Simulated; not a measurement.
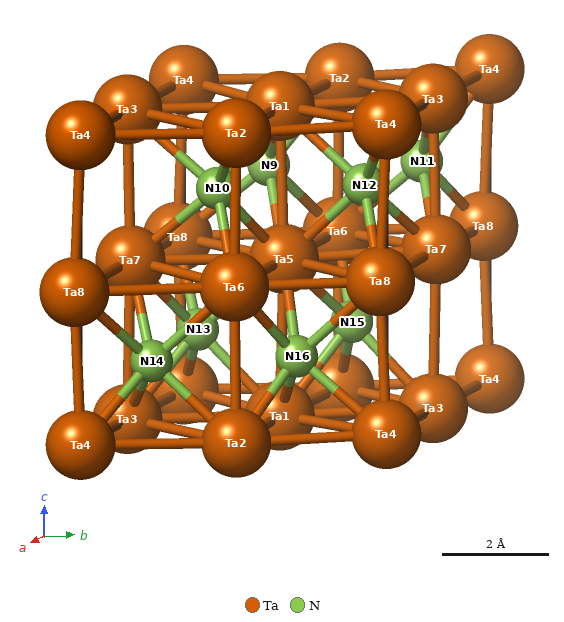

The structure as given in the input (ball-and-stick view of the cell of the calculation, seen slightly off an axis; atoms are numbered from 1 in the order of the input). An atom can appear more than once, as a periodic image. Near neighbours in the periodic cell (some may lie outside the picture): Ta has 6 N at 2.12 to 2.39 Å and 8 Ta at 2.79 to 3.10 Å; N has 6 Ta at 2.12 to 2.39 Å.

Molecular dynamics of TaN (part 1 of 3)

System: TaN (16 atoms in the cell).
Method: DFT PBE, scalar-relativistic, plane waves, PAW, no spin polarisation.

The structure derives from an entry of the Crystallography Open Database. It belongs to a series of runs on one base structure; here: dynamics (NVT, Langevin thermostat) at 1100 K, volume × 1.03. Figures and captions count atoms from 1; the log counts them from 0 in places.

**Input file**
```yaml
crystal:
  lattice:
    - [2.9459853601, -5.1025963221, 0.0]
    - [-5.8919707202, 0.0, 0.0]
    - [0.0, 0.0, -5.9734121416]
  atoms:
    - { symbol: Ta, position: [0.47105518, 0.4692286941, -0.0127516293] }
    - { symbol: Ta, position: [0.9982926054, 0.5046861931, -0.007315045] }
    - { symbol: Ta, position: [0.4819077414, 0.9741123363, -0.004683071] }
    - { symbol: Ta, position: [0.9981405337, 0.9954975716, 0.0034301667] }
    - { symbol: Ta, position: [0.4942593312, 0.4903387345, 0.4969649211] }
    - { symbol: Ta, position: [0.9742052929, 0.4899539689, 0.4927911662] }
    - { symbol: Ta, position: [0.4990375073, 0.9899007771, 0.5110637666] }
    - { symbol: Ta, position: [0.9849214736, 0.9706643104, 0.4953031916] }
    - { symbol: "N", position: [0.1656491027, 0.329739504, 0.7474467943] }
    - { symbol: "N", position: [0.6651027897, 0.3296680578, 0.7610746535] }
    - { symbol: "N", position: [0.1600384739, 0.8285493711, 0.740685497] }
    - { symbol: "N", position: [0.6601006423, 0.8087733807, 0.7552892599] }
    - { symbol: "N", position: [0.3226982379, 0.1502522006, 0.2504178549] }
    - { symbol: "N", position: [0.8254570113, 0.1692096115, 0.2375862787] }
    - { symbol: "N", position: [0.3229073162, 0.65463428, 0.2579161962] }
    - { symbol: "N", position: [0.8135063436, 0.6398035491, 0.2341223095] }
basis:
  ecutwfc: 420
kpoints:
  mp_grid: { grid: [3, 3, 4], shift: [0.0, 0.0, 0.5] }
hamiltonian:
  xc: pbe
scf:
  occupations: { method: fermi_dirac, width: 0.0948 }
  lower_state_search: "off"
  convergence: { dr2_threshold: 1.0e-07 }
output:
  forces: true
  stress: true
md:
  timestep: 2.0
  n_steps: 138
  ensemble: nvt_langevin
  temperature: 1100.0
  initial_velocities: maxwell_boltzmann
  seed: 68231
  friction: 0.02
```

Run on 4 threads of Intel Xeon @ 2.50GHz (Skylake/Cascade Lake), 189 GiB of memory available, shared host.

Launched with:
```bash
dft run input.yaml --threads 4 --pin off --max-ram 9216MiB --backend cpu --events-out ev --progress --plain --runs-dir out
```

**What the program printed**
```
Warning: md: disabling space-group detection — thermal motion breaks the input geometry's symmetry, so no spatial operation reduces the k-mesh or symmetrises the density; time reversal is kept, so that k and −k are solved as one point where they differ and the mesh holds both, and exact exchange and, on two spinor components, a DFT+U term hold to it where the run has them: on two components no moment then forms, and a state that bears one, which a typed moment (crystal.atoms[].spin; refused beside efield: under a hybrid functional) reaches, can lie lower, under hf by electronvolts; crystal.symmetry.detect: false (a key that needs symmetry detection or time reversal refuses this as the deck is read) with time_reversal: false beside it drops time reversal too
Warning: output.stress: scf.convergence.dr2_threshold = 1e-7 eV (the SCF's general default) is looser than the 1.6e-9 eV advised for a printed stress (1e-10 eV for each atom of the cell: 16). What an SCF threshold leaves in a stress goes as its square root, and in the free energy as the threshold itself, and one threshold admits the most on a small cell: of the crystals measured, under no hybrid functional and no lock of the moments, on runs that ended without the residual-converged pass, on stresses that held no estimate of that error, the worst erred by over 100 MPa in a component at 1e-7 eV an atom and by under 5 at 1e-10. Set scf.convergence.dr2_threshold to 1.6e-9 eV or tighter. The threshold is an SCF's pass mark: one that does not reach it within its budget of iterations ends unconverged, or closes short of it on a stop that the run arms, and scf.convergence.dr2_threshold's page says what that costs each kind of run
Engine: dft, x86_64-unknown-linux-gnu
Pseudopotentials: kind: paw
Pseudopotential: Ta, paw, valence charge 13, recommended cutoff 420 eV (normal), Ta.paw
Pseudopotential: N, paw, valence charge 5, recommended cutoff 420 eV (normal), N.paw
Functional definition: PBE
  parameter kappa = 0.804
  parameter beta = 0.06672455060314922
  exchange = pbe_x(kappa = kappa, mu = beta*pi^2/3)
  correlation = pbe_c(beta = beta)
Crystal: 16 atoms, lattice volume = 179.587 Å³
Basis set: ecut = 420 eV, 3463 PW (Γ), exchange–correlation on 80×80×80 points (8 copies of the dense FFT grid, shifted against one another)
Bands: 88, of which v1, the nominal top of the filled ones, is band 72 counted from 1 (71 counted from 0)
Symmetry: 1 space group operations
k-points: 18 of 36 (time reversal used)
Non-local potential: Ta, projectors of the file, l = 0: 3, l = 1: 2, l = 2: 2, l = 3: 1
Non-local potential: N, projectors of the file, l = 0: 2, l = 1: 2, l = 2: 1
PAW form: soft (Blöchl's): semilocal exchange-correlation on the pseudo side does not see the compensation charge
PAW one-centre angular grid: Ta, 590 points (default); XC on 64 Gauss nodes
PAW one-centre angular grid: N, 110 points (default); XC on 64 Gauss nodes
Initial density: superposition of atomic densities (neutral atoms: chi_scale 0, normalization atom), corrected by the library's trained network
Initial wavefunctions: pseudopotential atomic-orbital guess
Functional: x = pbe(κ = 0.804, μ = 0.2195149727645171), c = pbe(β = 0.06672455060314922)
SCF iter   1: F=—  HF=-82544.227572 eV  |F-HF|=—  |Δ(HF+E_count)|=         —  Δρ=7.23e-3  dr2=8.07e-2  ethr=1.77e-3  ⟨swp⟩=4.9  Hψ=6096  notcnv=0  defer=9
preconditioner: auto → Kerker (q_TF=auto, 2.630 Å⁻¹)  [metal: Δε(μ)=0.128 eV  Ē_g=9.088 eV  σ=0.095 eV  W_gap=0.32  n_scr=58 (ndim 8)  ℏωp=24.8 eV  f_vac=0.000  D(μ)=3.95/eV (n_scr^D=20)]
SCF iter   2: F=—  HF=-82544.213970 eV  |F-HF|=—  |Δ(HF+E_count)|=   1.36e-2  Δρ=4.36e-3  dr2=3.08e-2  ethr=5.60e-5  ⟨swp⟩=1.2  Hψ=1841  notcnv=0  defer=10
SCF iter   3: F=—  HF=-82544.205982 eV  |F-HF|=—  |Δ(HF+E_count)|=   7.99e-3  Δρ=6.51e-4  dr2=9.56e-4  ethr=2.14e-5  ⟨swp⟩=2.1  Hψ=2179  notcnv=0  defer=10
SCF iter   4: F=—  HF=-82544.205803 eV  |F-HF|=—  |Δ(HF+E_count)|=   1.79e-4  Δρ=3.01e-4  dr2=1.56e-4  ethr=6.64e-7  ⟨swp⟩=2.0  Hψ=2238  notcnv=0  defer=10
SCF iter   5: F=—  HF=-82544.205803 eV  |F-HF|=—  |Δ(HF+E_count)|=   7.30e-7  Δρ=1.11e-4  dr2=2.12e-5  ethr=1.08e-7  ⟨swp⟩=2.0  Hψ=2254  notcnv=0  defer=10
SCF iter   6: F=—  HF=-82544.205854 eV  |F-HF|=—  |Δ(HF+E_count)|=   5.08e-5  Δρ=3.03e-5  dr2=1.62e-6  ethr=1.47e-8  ⟨swp⟩=2.0  Hψ=2281  notcnv=0  defer=10
SCF iter   7: F=—  HF=-82544.205854 eV  |F-HF|=—  |Δ(HF+E_count)|=   4.86e-7  Δρ=8.03e-6  dr2=1.73e-7  ethr=1.12e-9  ⟨swp⟩=2.0  Hψ=2161  notcnv=0  defer=10
SCF iter   8: F=-82544.205854 eV  HF=-82544.205854 eV  |F-HF|=2.20e-8  |Δ(HF+E_count)|=   2.85e-8  Δρ=3.30e-6  dr2=3.04e-8  ethr=6.94e-11  ⟨swp⟩=4.0  Hψ=4988  notcnv=0
SCF 1 converged in 8 iterations: F = -82544.205854 eV  dr2 = 3.04e-8
  greatest PAW one-centre occupation: 0.999 electrons in one spin orbital (limit 2), on the Ta atom at site 0 (counted from 0), in its partial waves of l = 0
md step     0: t =     0.00 fs  T =  1031.2 K  F+E_penalty+E_count = -82544.20585400 eV  E_kin = 2.132790 eV  P_inst = -5.9682 GPa  (8 SCF iters)
Initial density: handed on by an earlier stage of this run
Initial wavefunctions: those handed on with the density
iter 1 solved again at ethr=8.64e-6 eV; its pass at ethr=3.10e-3 eV (dr2=1.24e-2 eV) is discarded
SCF iter   1: F=—  HF=-82544.257292 eV  |F-HF|=—  |Δ(HF+E_count)|=         —  Δρ=2.43e-3  dr2=1.28e-2  ethr=8.64e-6  ⟨swp⟩=2.3  Hψ=8346  notcnv=0  defer=1
preconditioner: auto → Kerker (q_TF=auto, 2.630 Å⁻¹)  [metal: Δε(μ)=0.117 eV  Ē_g=9.063 eV  σ=0.095 eV  W_gap=0.30  n_scr=58 (ndim 8)  ℏωp=24.8 eV  f_vac=0.000  D(μ)=3.93/eV (n_scr^D=20)]
SCF iter   2: F=—  HF=-82544.255638 eV  |F-HF|=—  |Δ(HF+E_count)|=   1.65e-3  Δρ=1.45e-3  dr2=4.37e-3  ethr=8.64e-6  ⟨swp⟩=1.0  Hψ=1584  notcnv=0
SCF iter   3: F=—  HF=-82544.254582 eV  |F-HF|=—  |Δ(HF+E_count)|=   1.06e-3  Δρ=3.37e-4  dr2=3.43e-4  ethr=3.04e-6  ⟨swp⟩=2.0  Hψ=2159  notcnv=0
SCF iter   4: F=—  HF=-82544.254515 eV  |F-HF|=—  |Δ(HF+E_count)|=   6.69e-5  Δρ=1.06e-4  dr2=1.61e-5  ethr=2.38e-7  ⟨swp⟩=2.0  Hψ=2234  notcnv=0
SCF iter   5: F=—  HF=-82544.254540 eV  |F-HF|=—  |Δ(HF+E_count)|=   2.49e-5  Δρ=4.21e-5  dr2=4.28e-6  ethr=1.12e-8  ⟨swp⟩=2.0  Hψ=2313  notcnv=0
SCF iter   6: F=—  HF=-82544.254539 eV  |F-HF|=—  |Δ(HF+E_count)|=   4.16e-7  Δρ=9.67e-6  dr2=2.71e-7  ethr=2.97e-9  ⟨swp⟩=2.0  Hψ=2138  notcnv=0
SCF iter   7: F=-82544.254539 eV  HF=-82544.254539 eV  |F-HF|=2.57e-8  |Δ(HF+E_count)|=   2.07e-9  Δρ=3.83e-6  dr2=3.72e-8  ethr=6.94e-11  ⟨swp⟩=4.1  Hψ=5006  notcnv=0
SCF 2 converged in 7 iterations: F = -82544.254539 eV  dr2 = 3.72e-8
[... from here on the iterations of each SCF are left out, up to the last one ...]
md step     1: t =     2.00 fs  T =  1085.1 K  F+E_penalty+E_count = -82544.25453944 eV  E_kin = 2.244209 eV  P_inst = -6.1079 GPa  (7 SCF iters)
[... from here on the SCF iterations and repeated set-up lines of each step are left out, up to the last step ...]
SCF 3 converged in 7 iterations: F = -82544.244747 eV  dr2 = 3.37e-8
md step     2: t =     4.00 fs  T =  1069.5 K  F+E_penalty+E_count = -82544.24474722 eV  E_kin = 2.211867 eV  P_inst = -6.1182 GPa  (7 SCF iters)
SCF 4 converged in 7 iterations: F = -82544.162949 eV  dr2 = 3.79e-8
md step     3: t =     6.00 fs  T =  1105.6 K  F+E_penalty+E_count = -82544.16294883 eV  E_kin = 2.286603 eV  P_inst = -5.8289 GPa  (7 SCF iters)
SCF 5 converged in 7 iterations: F = -82544.009285 eV  dr2 = 3.24e-8
md step     4: t =     8.00 fs  T =  1052.7 K  F+E_penalty+E_count = -82544.00928536 eV  E_kin = 2.177152 eV  P_inst = -5.4090 GPa  (7 SCF iters)
SCF 6 converged in 5 iterations: F = -82543.796414 eV  dr2 = 9.82e-8
md step     5: t =    10.00 fs  T =   941.6 K  F+E_penalty+E_count = -82543.79641415 eV  E_kin = 1.947346 eV  P_inst = -4.8799 GPa  (5 SCF iters)
SCF 7 converged in 6 iterations: F = -82543.570323 eV  dr2 = 1.91e-8
md step     6: t =    12.00 fs  T =   734.3 K  F+E_penalty+E_count = -82543.57032323 eV  E_kin = 1.518684 eV  P_inst = -4.4635 GPa  (6 SCF iters)
SCF 8 converged in 6 iterations: F = -82543.375422 eV  dr2 = 3.19e-8
md step     7: t =    14.00 fs  T =   768.8 K  F+E_penalty+E_count = -82543.37542158 eV  E_kin = 1.589919 eV  P_inst = -3.8115 GPa  (6 SCF iters)
SCF 9 converged in 6 iterations: F = -82543.230712 eV  dr2 = 1.66e-8
md step     8: t =    16.00 fs  T =   701.8 K  F+E_penalty+E_count = -82543.23071158 eV  E_kin = 1.451341 eV  P_inst = -3.3853 GPa  (6 SCF iters)
SCF 10 converged in 6 iterations: F = -82543.160299 eV  dr2 = 4.02e-8
md step     9: t =    18.00 fs  T =   957.2 K  F+E_penalty+E_count = -82543.16029857 eV  E_kin = 1.979712 eV  P_inst = -2.7592 GPa  (6 SCF iters)
SCF 11 converged in 7 iterations: F = -82543.150103 eV  dr2 = 4.30e-8
md step    10: t =    20.00 fs  T =  1016.7 K  F+E_penalty+E_count = -82543.15010336 eV  E_kin = 2.102614 eV  P_inst = -2.5292 GPa  (7 SCF iters)
SCF 12 converged in 5 iterations: F = -82543.185335 eV  dr2 = 9.89e-8
md step    11: t =    22.00 fs  T =  1105.1 K  F+E_penalty+E_count = -82543.18533504 eV  E_kin = 2.285582 eV  P_inst = -2.3785 GPa  (5 SCF iters)
SCF 13 converged in 6 iterations: F = -82543.249126 eV  dr2 = 1.88e-8
md step    12: t =    24.00 fs  T =  1041.5 K  F+E_penalty+E_count = -82543.24912613 eV  E_kin = 2.154053 eV  P_inst = -2.5045 GPa  (6 SCF iters)
SCF 14 converged in 6 iterations: F = -82543.309631 eV  dr2 = 2.20e-8
md step    13: t =    26.00 fs  T =  1146.8 K  F+E_penalty+E_count = -82543.30963127 eV  E_kin = 2.371780 eV  P_inst = -2.4281 GPa  (6 SCF iters)
SCF 15 converged in 6 iterations: F = -82543.349459 eV  dr2 = 1.23e-8
md step    14: t =    28.00 fs  T =  1078.7 K  F+E_penalty+E_count = -82543.34945949 eV  E_kin = 2.230866 eV  P_inst = -2.4690 GPa  (6 SCF iters)
SCF 16 converged in 6 iterations: F = -82543.365327 eV  dr2 = 4.84e-8
md step    15: t =    30.00 fs  T =  1203.8 K  F+E_penalty+E_count = -82543.36532679 eV  E_kin = 2.489687 eV  P_inst = -2.2075 GPa  (6 SCF iters)
SCF 17 converged in 5 iterations: F = -82543.349152 eV  dr2 = 6.01e-8
md step    16: t =    32.00 fs  T =  1131.3 K  F+E_penalty+E_count = -82543.34915207 eV  E_kin = 2.339734 eV  P_inst = -2.1543 GPa  (5 SCF iters)
SCF 18 converged in 6 iterations: F = -82543.304095 eV  dr2 = 3.71e-8
md step    17: t =    34.00 fs  T =  1133.3 K  F+E_penalty+E_count = -82543.30409512 eV  E_kin = 2.343921 eV  P_inst = -1.9746 GPa  (6 SCF iters)
SCF 19 converged in 6 iterations: F = -82543.221540 eV  dr2 = 3.62e-8
md step    18: t =    36.00 fs  T =  1101.5 K  F+E_penalty+E_count = -82543.22153965 eV  E_kin = 2.278146 eV  P_inst = -1.7534 GPa  (6 SCF iters)
SCF 20 converged in 5 iterations: F = -82543.107559 eV  dr2 = 8.80e-8
md step    19: t =    38.00 fs  T =  1025.0 K  F+E_penalty+E_count = -82543.10755899 eV  E_kin = 2.119856 eV  P_inst = -1.5189 GPa  (5 SCF iters)
SCF 21 converged in 7 iterations: F = -82542.995750 eV  dr2 = 7.11e-8
md step    20: t =    40.00 fs  T =   951.1 K  F+E_penalty+E_count = -82542.99575038 eV  E_kin = 1.967118 eV  P_inst = -1.3279 GPa  (7 SCF iters)
SCF 22 converged in 6 iterations: F = -82542.902864 eV  dr2 = 2.86e-8
md step    21: t =    42.00 fs  T =  1016.0 K  F+E_penalty+E_count = -82542.90286443 eV  E_kin = 2.101191 eV  P_inst = -1.0275 GPa  (6 SCF iters)
SCF 23 converged in 6 iterations: F = -82542.819082 eV  dr2 = 2.46e-8
md step    22: t =    44.00 fs  T =  1052.6 K  F+E_penalty+E_count = -82542.81908197 eV  E_kin = 2.177025 eV  P_inst = -0.7746 GPa  (6 SCF iters)
SCF 24 converged in 6 iterations: F = -82542.743964 eV  dr2 = 3.67e-8
md step    23: t =    46.00 fs  T =  1059.0 K  F+E_penalty+E_count = -82542.74396425 eV  E_kin = 2.190195 eV  P_inst = -0.5642 GPa  (6 SCF iters)
SCF 25 converged in 6 iterations: F = -82542.691092 eV  dr2 = 1.29e-8
md step    24: t =    48.00 fs  T =  1113.9 K  F+E_penalty+E_count = -82542.69109191 eV  E_kin = 2.303778 eV  P_inst = -0.3177 GPa  (6 SCF iters)
SCF 26 converged in 6 iterations: F = -82542.661889 eV  dr2 = 3.72e-8
md step    25: t =    50.00 fs  T =  1031.8 K  F+E_penalty+E_count = -82542.66188948 eV  E_kin = 2.133827 eV  P_inst = -0.2324 GPa  (6 SCF iters)
SCF 27 converged in 6 iterations: F = -82542.681076 eV  dr2 = 3.68e-8
md step    26: t =    52.00 fs  T =  1082.6 K  F+E_penalty+E_count = -82542.68107551 eV  E_kin = 2.239038 eV  P_inst = -0.0573 GPa  (6 SCF iters)
SCF 28 converged in 6 iterations: F = -82542.736439 eV  dr2 = 1.74e-8
md step    27: t =    54.00 fs  T =  1111.0 K  F+E_penalty+E_count = -82542.73643934 eV  E_kin = 2.297736 eV  P_inst = -0.0144 GPa  (6 SCF iters)
SCF 29 converged in 6 iterations: F = -82542.792678 eV  dr2 = 1.35e-8
md step    28: t =    56.00 fs  T =  1173.4 K  F+E_penalty+E_count = -82542.79267797 eV  E_kin = 2.426702 eV  P_inst = 0.0376 GPa  (6 SCF iters)
SCF 30 converged in 6 iterations: F = -82542.827613 eV  dr2 = 5.54e-8
md step    29: t =    58.00 fs  T =  1191.5 K  F+E_penalty+E_count = -82542.82761287 eV  E_kin = 2.464220 eV  P_inst = 0.0529 GPa  (6 SCF iters)
SCF 31 converged in 8 iterations: F = -82542.835929 eV  dr2 = 1.19e-8
md step    30: t =    60.00 fs  T =  1081.6 K  F+E_penalty+E_count = -82542.83592906 eV  E_kin = 2.236999 eV  P_inst = -0.0740 GPa  (8 SCF iters)
SCF 32 converged in 6 iterations: F = -82542.812383 eV  dr2 = 1.60e-8
md step    31: t =    62.00 fs  T =  1008.3 K  F+E_penalty+E_count = -82542.81238338 eV  E_kin = 2.085280 eV  P_inst = -0.1155 GPa  (6 SCF iters)
SCF 33 converged in 6 iterations: F = -82542.753254 eV  dr2 = 2.77e-8
md step    32: t =    64.00 fs  T =  1051.2 K  F+E_penalty+E_count = -82542.75325366 eV  E_kin = 2.173951 eV  P_inst = 0.0651 GPa  (6 SCF iters)
SCF 34 converged in 6 iterations: F = -82542.675292 eV  dr2 = 2.64e-8
md step    33: t =    66.00 fs  T =  1156.0 K  F+E_penalty+E_count = -82542.67529191 eV  E_kin = 2.390783 eV  P_inst = 0.3635 GPa  (6 SCF iters)
SCF 35 converged in 5 iterations: F = -82542.603650 eV  dr2 = 7.25e-8
md step    34: t =    68.00 fs  T =  1166.0 K  F+E_penalty+E_count = -82542.60365010 eV  E_kin = 2.411417 eV  P_inst = 0.5124 GPa  (5 SCF iters)
SCF 36 converged in 6 iterations: F = -82542.566764 eV  dr2 = 5.22e-8
md step    35: t =    70.00 fs  T =  1271.1 K  F+E_penalty+E_count = -82542.56676377 eV  E_kin = 2.628749 eV  P_inst = 0.6622 GPa  (6 SCF iters)
SCF 37 converged in 5 iterations: F = -82542.533358 eV  dr2 = 6.08e-8
md step    36: t =    72.00 fs  T =  1243.1 K  F+E_penalty+E_count = -82542.53335763 eV  E_kin = 2.570895 eV  P_inst = 0.6449 GPa  (5 SCF iters)
SCF 38 converged in 6 iterations: F = -82542.520068 eV  dr2 = 2.28e-8
md step    37: t =    74.00 fs  T =  1347.6 K  F+E_penalty+E_count = -82542.52006754 eV  E_kin = 2.787083 eV  P_inst = 0.7556 GPa  (6 SCF iters)
SCF 39 converged in 5 iterations: F = -82542.538284 eV  dr2 = 8.87e-8
md step    38: t =    76.00 fs  T =  1355.1 K  F+E_penalty+E_count = -82542.53828417 eV  E_kin = 2.802481 eV  P_inst = 0.6961 GPa  (5 SCF iters)
SCF 40 converged in 5 iterations: F = -82542.526673 eV  dr2 = 5.54e-8
md step    39: t =    78.00 fs  T =  1225.6 K  F+E_penalty+E_count = -82542.52667333 eV  E_kin = 2.534713 eV  P_inst = 0.5947 GPa  (5 SCF iters)
SCF 41 converged in 7 iterations: F = -82542.469018 eV  dr2 = 6.35e-8
md step    40: t =    80.00 fs  T =  1114.1 K  F+E_penalty+E_count = -82542.46901772 eV  E_kin = 2.304146 eV  P_inst = 0.6571 GPa  (7 SCF iters)
SCF 42 converged in 6 iterations: F = -82542.408289 eV  dr2 = 1.08e-8
md step    41: t =    82.00 fs  T =  1179.8 K  F+E_penalty+E_count = -82542.40828947 eV  E_kin = 2.440067 eV  P_inst = 0.9821 GPa  (6 SCF iters)
SCF 43 converged in 6 iterations: F = -82542.385012 eV  dr2 = 2.97e-8
```

Time and hardware: the PBE dynamics run behind this (16 atoms in its input) took 26 min (wall time) on 4 threads of Intel Xeon at 2.5 GHz (Skylake/Cascade Lake). The machine was shared with other jobs. The program was a development build.
